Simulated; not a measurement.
**AlH4 (doublet): the correlation ladder at distance Al1–H4 along a hydrogen transfer = 1.784 Å, cc-pVDZ**

How much of the correlation energy of AlH4 (doublet) does each wave-function method recover here?

The runs use an electronic-structure code, Gaussian basis; cc-pVDZ, core rule «outside noble gas», up to 5 orbitals frozen.

To be run: UHF; CCSD(T) on ROHF; CCSD(T) on UHF; BCCD(T) on ROHF; CISD; CCSDT(Q) on ROHF; CCSDT(Q) on UHF; CCSDTQ on ROHF; CCSDTQ on UHF; CASSCF and MRCISD+Q, 3 electrons in 3 orbitals; CASSCF and NEVPT2, 3 electrons in 3 orbitals; Full CI.

8 further runs of the same task are left out: 8 for a known fault of the program.

## Step 1: The system

The geometry derives from fragments relaxed apart (PBE0/def2-TZVP) and kept rigid, so it is no stationary point. A hydrogen atom is moved between rigid fragments.

5 atoms, charge 0, spin multiplicity 2.

Atoms are counted from 1 here; the program's logs count them from 0.

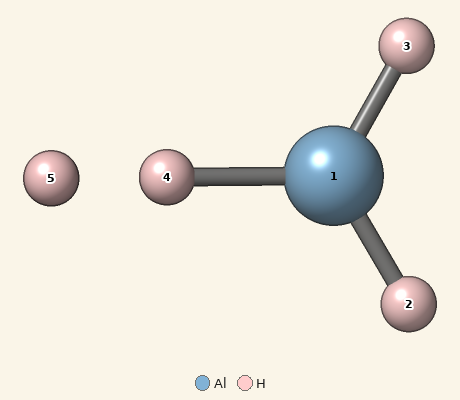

The structure; aluminium light blue, hydrogen pink; atoms are numbered from 1 in the order of the file.

In the tables R marks a restricted open-shell determinant and U an unrestricted one; 'pair' is the active space of 3 electrons in 3 orbitals; energies count from the table's Hartree-Fock row.

## Step 2: UHF

in.yaml reads:

```yaml
crystal:
  periodic: [false, false, false]
  atoms:
    - {symbol: Al, position_ang: [-0.104721, 0.000000, 0.000000]}
    - {symbol: H, position_ang: [-0.897645, 1.373384, 0.000000]}
    - {symbol: H, position_ang: [-0.897644, -1.373384, 0.000000]}
    - {symbol: H, position_ang: [1.679279, 0.000000, 0.000000]}
    - {symbol: H, position_ang: [2.919279, 0.000000, 0.000000]}
basis:
  gaussian: {orbitals: cc-pVDZ}
magnetization: {spin_polarized: true, initial_magnetization: 1}
hamiltonian: {xc: hf}
output: {orbitals: {seedname: orbitals}}
```

Launch:

```bash
$ dft run in.yaml --threads 1 --pin off --events-out ev --progress --plain --max-ram 2816MiB --backend cpu
```

Log:

```text
Functional definition: HF
  name "HF"
  cite "Fock, Z. Phys. 61, 126 (1930) doi:10.1007/BF01340294"
  parent pbe
  exchange = exact_x
  correlation = 0
354 factors; integrals over basis functions are off by at most 1.1e-3 eV
mean field evaluation 1: about -6641.6073 eV, gradient 7.1e0 eV
mean field evaluation 2: about -6641.6244 eV, gradient 7.1e0 eV
mean field evaluation 4: about -6642.5603 eV, gradient 1.4e0 eV
mean field evaluation 8: about -6642.6260 eV, gradient 1.5e-3 eV
mean field -6642.62597508 eV, -244.1120020506 hartree, gradient 2.0e-5 eV, S^2 0.779945; 0 other end points of the search recorded, 0 dependent functions left out
reference -6642.62597508 eV, -244.1120020506 hartree; 9, 8 occupied and 29, 30 virtual orbitals, 354 factors
Total energy: -6642.62597508 eV, -244.1120020506 hartree
```

Run time: 0.31 s. Hardware: 1 thread of AMD EPYC 7R13, shared host.

From the report: ⟨S²⟩ of the determinant 0.780 (pure doublet: 0.75).

## Step 3: CCSD(T) on ROHF

in.yaml: that of step 2 with these lines changed.

```diff
@@ -10,4 +10,3 @@
   gaussian: {orbitals: cc-pVDZ}
-magnetization: {spin_polarized: true, initial_magnetization: 1}
-hamiltonian: {xc: hf}
-output: {orbitals: {seedname: orbitals}}
+magnetization: {spin_polarized: false, initial_magnetization: 1}
+correlation: {method: ccsd_t, electrons: outside_noble_gas}
```

Launched as before.

Log (excerpt; [...] marks lines left out):

```text
Functional definition: HF
  name "HF"
  cite "Fock, Z. Phys. 61, 126 (1930) doi:10.1007/BF01340294"
  parent pbe
[...]
354 factors; integrals over basis functions are off by at most 1.1e-3 eV
[...]
mean field -6642.47179694 eV, -244.1063361085 hartree, gradient 8.1e-6 eV, S^2 0.750000; 1 other end points of the search recorded, 0 dependent functions left out
determinant -6642.47179694 eV, -244.1063361085 hartree, with singles and doubles -6645.64121773 eV, -244.2228101743 hartree
determinant -6639.57112203 eV, -243.9997382718 hartree, with singles and doubles -6643.35612769 eV, -244.1388346642 hartree
5 core orbitals not correlated: weight in the atoms' cores, before any rotation towards them, 1.000 or more for the frozen orbitals, at most 0.000 for the correlated occupied ones
reference -6642.47179694 eV, -244.1063361085 hartree; 4, 3 occupied and 29, 30 virtual orbitals, 354 factors
second order -2.31838984 eV of doubles, -0.07011809 eV of singles
cycle   1  -3.16958726 eV  change   -1.7e-4 eV  update   5.8e-4
[...]
cycle   7  -3.17002370 eV  change   -7.7e-6 eV  update   3.5e-6
perturbative correction -0.04553549 eV, -0.0016733985 hartree
Total energy: -6645.68735613 eV, -244.2245057293 hartree
```

It took 1.1 s on 1 thread of AMD EPYC 7R13, shared host.

From the report: correlation -3.2156 eV; T1 0.033; largest double amplitude 0.04.

## Step 4: CCSD(T) on UHF

in.yaml: that of step 3 with these lines changed.

```diff
@@ -10,3 +10,3 @@
   gaussian: {orbitals: cc-pVDZ}
-magnetization: {spin_polarized: false, initial_magnetization: 1}
+magnetization: {spin_polarized: true, initial_magnetization: 1}
 correlation: {method: ccsd_t, electrons: outside_noble_gas}
```

The command is unchanged.

Log (excerpt; [...] marks lines left out):

```text
Functional definition: HF
  name "HF"
  cite "Fock, Z. Phys. 61, 126 (1930) doi:10.1007/BF01340294"
  parent pbe
[...]
354 factors; integrals over basis functions are off by at most 1.1e-3 eV
[...]
mean field -6642.62597508 eV, -244.1120020506 hartree, gradient 9.4e-6 eV, S^2 0.779945; 1 other end points of the search recorded, 0 dependent functions left out
determinant -6642.62597508 eV, -244.1120020506 hartree, with singles and doubles -6645.64394711 eV, -244.2229104769 hartree
determinant -6639.71461033 eV, -244.0050113694 hartree, with singles and doubles -6643.34440893 eV, -244.1384040075 hartree
5 core orbitals not correlated: weight in the atoms' cores, before any rotation towards them, 1.000 or more for the frozen orbitals, at most 0.000 for the correlated occupied ones
reference -6642.62597508 eV, -244.1120020506 hartree; 4, 3 occupied and 29, 30 virtual orbitals, 354 factors
second order -2.25152292 eV of doubles, -0.00000000 eV of singles
cycle   1  -3.01813364 eV  change   -1.6e-4 eV  update   7.8e-4
[...]
cycle   8  -3.01866347 eV  change    1.6e-6 eV  update   1.1e-6
perturbative correction -0.04292994 eV, -0.0015776461 hartree
Total energy: -6645.68756849 eV, -244.2245135332 hartree
```

Wall time 1.1 s (1 thread of AMD EPYC 7R13, shared host).

From the report: ⟨S²⟩ of the determinant 0.780 (pure doublet: 0.75); correlation -3.0616 eV; T1 0.018; largest double amplitude 0.04.

## Step 5: BCCD(T) on ROHF

in.yaml: that of step 4 with these lines changed.

```diff
@@ -10,3 +10,3 @@
   gaussian: {orbitals: cc-pVDZ}
-magnetization: {spin_polarized: true, initial_magnetization: 1}
-correlation: {method: ccsd_t, electrons: outside_noble_gas}
+magnetization: {spin_polarized: false, initial_magnetization: 1}
+correlation: {method: bccd_t, electrons: outside_noble_gas}
```

Same command.

Log (excerpt; [...] marks lines left out):

```text
Functional definition: HF
  name "HF"
  cite "Fock, Z. Phys. 61, 126 (1930) doi:10.1007/BF01340294"
  parent pbe
[...]
354 factors; integrals over basis functions are off by at most 1.1e-3 eV
[...]
mean field -6642.47179694 eV, -244.1063361085 hartree, gradient 8.1e-6 eV, S^2 0.750000; 1 other end points of the search recorded, 0 dependent functions left out
determinant -6642.47179694 eV, -244.1063361085 hartree, with singles and doubles -6645.64121773 eV, -244.2228101743 hartree
determinant -6639.57112203 eV, -243.9997382718 hartree, with singles and doubles -6643.35612769 eV, -244.1388346642 hartree
5 core orbitals not correlated: weight in the atoms' cores, before any rotation towards them, 1.000 or more for the frozen orbitals, at most 0.000 for the correlated occupied ones
reference -6642.47179694 eV, -244.1063361085 hartree; 4, 3 occupied and 29, 30 virtual orbitals, 354 factors
second order -2.31838984 eV of doubles, -0.07011809 eV of singles
cycle   1  -3.17562262 eV  change   -6.2e-3 eV  update   6.1e-3
[...]
cycle   9  -3.17150719 eV  change    8.9e-7 eV  update   2.9e-6
perturbative correction -0.04493016 eV, -0.0016511531 hartree
Total energy: -6645.68823430 eV, -244.2245380011 hartree
```

Run time: 1.4 s. Hardware: 1 thread of AMD EPYC 7R13, shared host.

From the report: correlation -3.2164 eV; largest double amplitude 0.04.

## Step 6: CISD

in.yaml: that of step 5 with these lines changed.

```diff
@@ -11,2 +11,2 @@
 magnetization: {spin_polarized: false, initial_magnetization: 1}
-correlation: {method: bccd_t, electrons: outside_noble_gas}
+correlation: {active_space: {ras: {orbitals: [3, 1, 29], electrons: 7, max_holes: 2, max_particles: 2}, fixed_orbitals: true}}
```

The command is unchanged.

Log:

```text
Functional definition: HF
  name "HF"
  cite "Fock, Z. Phys. 61, 126 (1930) doi:10.1007/BF01340294"
  parent pbe
  exchange = exact_x
  correlation = 0
354 factors; integrals over basis functions are off by at most 1.1e-3 eV
mean field evaluation 1: about -6641.5844 eV, gradient 8.0e0 eV
mean field evaluation 2: about -6641.6015 eV, gradient 8.1e0 eV
mean field evaluation 4: about -6642.4007 eV, gradient 1.3e0 eV
mean field evaluation 8: about -6642.4707 eV, gradient 2.1e-1 eV
mean field -6642.47179694 eV, -244.1063361085 hartree, gradient 8.1e-6 eV, S^2 0.750000; 0 other end points of the search recorded, 0 dependent functions left out
reference -6642.47179694 eV, -244.1063361085 hartree; 9, 8 occupied and 29, 30 virtual orbitals, 354 factors
state -6645.50269608 eV, -244.2177195972 hartree
Total energy: -6645.50269608 eV, -244.2177195972 hartree
```

Wall time 0.58 s (1 thread of AMD EPYC 7R13, shared host).

From the report: 6,194 determinants.

## Step 7: CCSDT(Q) on ROHF

in.yaml: that of step 6 with these lines changed.

```diff
@@ -11,2 +11,2 @@
 magnetization: {spin_polarized: false, initial_magnetization: 1}
-correlation: {active_space: {ras: {orbitals: [3, 1, 29], electrons: 7, max_holes: 2, max_particles: 2}, fixed_orbitals: true}}
+correlation: {method: ccsdt_q, electrons: outside_noble_gas}
```

The command is unchanged.

Log (excerpt; [...] marks lines left out):

```text
Functional definition: HF
  name "HF"
  cite "Fock, Z. Phys. 61, 126 (1930) doi:10.1007/BF01340294"
  parent pbe
[...]
681 factors; integrals over basis functions are off by at most 2.2e-7 eV
[...]
mean field -6642.47184042 eV, -244.1063377063 hartree, gradient 8.3e-6 eV, S^2 0.750000; 1 other end points of the search recorded, 0 dependent functions left out
determinant -6642.47184042 eV, -244.1063377063 hartree, with singles and doubles -6645.64126378 eV, -244.2228118665 hartree
determinant -6639.57116401 eV, -243.9997398142 hartree, with singles and doubles -6643.35617195 eV, -244.1388362906 hartree
5 core orbitals not correlated: weight in the atoms' cores, before any rotation towards them, 1.000 or more for the frozen orbitals, at most 0.000 for the correlated occupied ones
reference -6642.47184042 eV, -244.1063377063 hartree; 4, 3 occupied and 29, 30 virtual orbitals, 681 factors
second order -2.31844361 eV of doubles, -0.07011840 eV of singles
cycle   1  -2.91706057 eV  change   -5.3e-1 eV  update   6.3e-2
[...]
cycle  16  -3.23187640 eV  change    1.3e-7 eV  update   2.5e-7
perturbative correction -0.00130571 eV, -0.0000479840 hartree
Total energy: -6645.70502254 eV, -244.2251549576 hartree
```

Run time: 5 s. Hardware: 1 thread of AMD EPYC 7R13, shared host.

From the report: correlation -3.2332 eV; T1 0.034; largest double amplitude 0.05.

## Step 8: CCSDT(Q) on UHF

in.yaml: that of step 7 with these lines changed.

```diff
@@ -10,3 +10,3 @@
   gaussian: {orbitals: cc-pVDZ}
-magnetization: {spin_polarized: false, initial_magnetization: 1}
+magnetization: {spin_polarized: true, initial_magnetization: 1}
 correlation: {method: ccsdt_q, electrons: outside_noble_gas}
```

Same command.

Log (excerpt; [...] marks lines left out):

```text
Functional definition: HF
  name "HF"
  cite "Fock, Z. Phys. 61, 126 (1930) doi:10.1007/BF01340294"
  parent pbe
[...]
681 factors; integrals over basis functions are off by at most 2.2e-7 eV
[...]
mean field -6642.62601948 eV, -244.1120036822 hartree, gradient 9.5e-6 eV, S^2 0.779945; 1 other end points of the search recorded, 0 dependent functions left out
determinant -6642.62601948 eV, -244.1120036822 hartree, with singles and doubles -6645.64399290 eV, -244.2229121597 hartree
determinant -6639.71465382 eV, -244.0050129678 hartree, with singles and doubles -6643.34445170 eV, -244.1384055792 hartree
5 core orbitals not correlated: weight in the atoms' cores, before any rotation towards them, 1.000 or more for the frozen orbitals, at most 0.000 for the correlated occupied ones
reference -6642.62601948 eV, -244.1120036822 hartree; 4, 3 occupied and 29, 30 virtual orbitals, 681 factors
second order -2.25157479 eV of doubles, -0.00000000 eV of singles
cycle   1  -2.76642277 eV  change   -5.1e-1 eV  update   6.0e-2
[...]
cycle  16  -3.07791440 eV  change    2.1e-7 eV  update   2.2e-7
perturbative correction -0.00122185 eV, -0.0000449020 hartree
Total energy: -6645.70515572 eV, -244.2251598521 hartree
```

Run time: 4.9 s. Hardware: 1 thread of AMD EPYC 7R13, shared host.

From the report: ⟨S²⟩ of the determinant 0.780 (pure doublet: 0.75); correlation -3.0791 eV; T1 0.019; largest double amplitude 0.05.

(Continued in part 2 of 2.)
